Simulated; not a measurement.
# As on the K site in KAsF₆: how the atoms around it move

As on the K site in KAsF₆, a crystal with space group R3̄: neutral, in a supercell of 64 atoms. The atoms were relaxed with PBEsol.

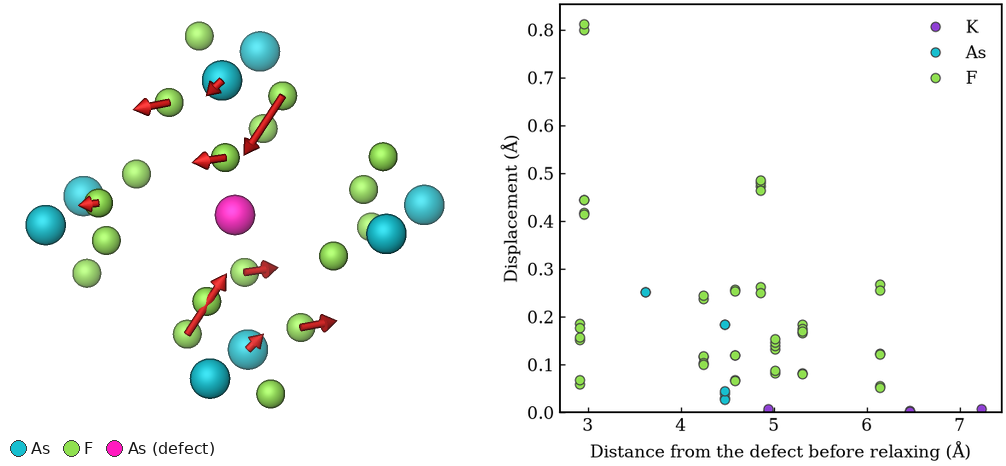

Left: the surroundings of the defect before relaxing, with arrows 2 times as long as the displacements. Right: how far each other atom moves.

The nearest neighbours of the As atom are twelve F. Some of them move toward it and others away: F from 2.91–2.95 Å to 2.17–3.17 Å. The largest displacement of another atom is 0.81 Å; beyond 4.9 Å, half the shortest distance between a defect and its periodic image, no atom moves by more than 0.27 Å.

Cost of the run (relaxation of atoms, PBEsol, K7As9F48, 64 atoms, k-mesh 1×1×1, cutoff 420 eV): 3.1 min of wall time on 4 threads of Arm Neoverse V2, shared host.
